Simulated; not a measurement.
# The band structure of Si

Si in the tetragonal space group I4/mmm; a = 6.605 Å and c = 3.815 Å. The plot shows bands calculated with the LDA functional (a plane-wave cutoff of 420 eV and 10 × 10 × 10 k-points). Dots are the computed points. Zero is the top of the valence band.

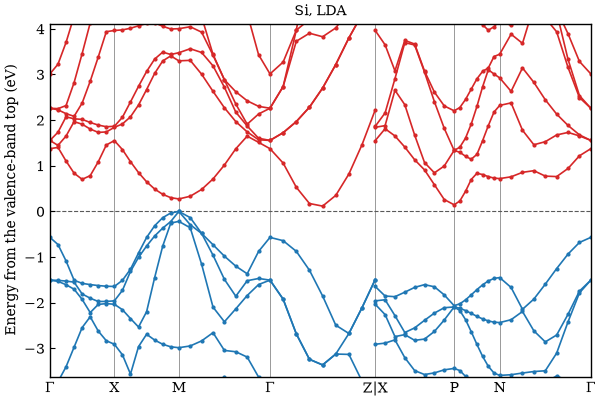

On the lines shown, the highest filled state is at M, the lowest empty one between Z and Γ (about 50 % of the way from Z). The gap between them is 0.12 eV and indirect; the smallest vertical gap is 0.27 eV, at M. LDA as a rule gives too small a gap, so the measured one is probably larger. Si normally takes another structure (Fd3̄m).

```
point  highest filled (eV)  lowest empty (eV)  difference (eV)
    Γ                −0.57               1.38             1.94
    X                −1.64               1.55             3.20
    M                 0.00               0.27             0.27
    Z                −1.49               2.22             3.71
    P                −2.06               0.15             2.21
    N                −1.45               0.72             2.17
```

The underlying crystal structure is not the ambient form of Si, or its cell was measured under non-ambient conditions.

Run times and hardware (LDA, Si, 4 atoms, k-mesh 10×10×10, cutoff 420 eV), all on 2 threads of Arm Neoverse V1, shared host:

| run | dense mesh | wall time |
| --- | --- | --- |
| cell relaxation | – | 13 s |
| SCF, dense-mesh levels and bands, from a saved state | 16×16×16 | 12 s |
